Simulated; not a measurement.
# Heat capacity of Pb from its phonons

Lead (Pb, space group Fm3̄m, No. 225), with a = 4.934 Å. The phonons behind the curve were computed with PBEsol by density-functional perturbation theory on 4 × 4 × 4 wavevectors (a plane-wave cutoff of 420 eV and 20 × 20 × 20 k-points), at the computed lattice constants.

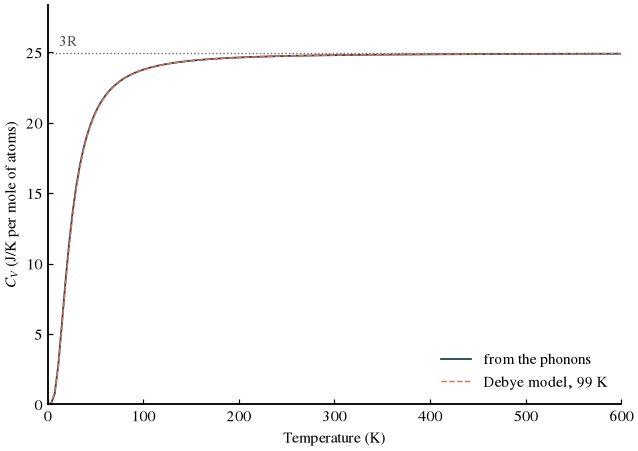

At 300 K the heat capacity is 24.8 J/K per mole of atoms, 99 % of the classical 3R = 24.9. It passes half of the classical value at 24 K. The highest phonon frequency is 77 cm⁻¹, which corresponds to 111 K: far below that temperature the stiffest modes are hardly excited. The dashed line is a Debye model with 99 K, taken from the second moment of the spectrum. It departs most near 19 K, where it is 0.3 J/K lower than the sum over the computed modes. All of this is harmonic, at constant volume.

The run (DFPT phonons, PBEsol, Pb, 1 atom, k-mesh 20×20×20, cutoff 420 eV, q-mesh 4×4×4) took 4 min on 4 threads of Arm Neoverse V2, shared host.
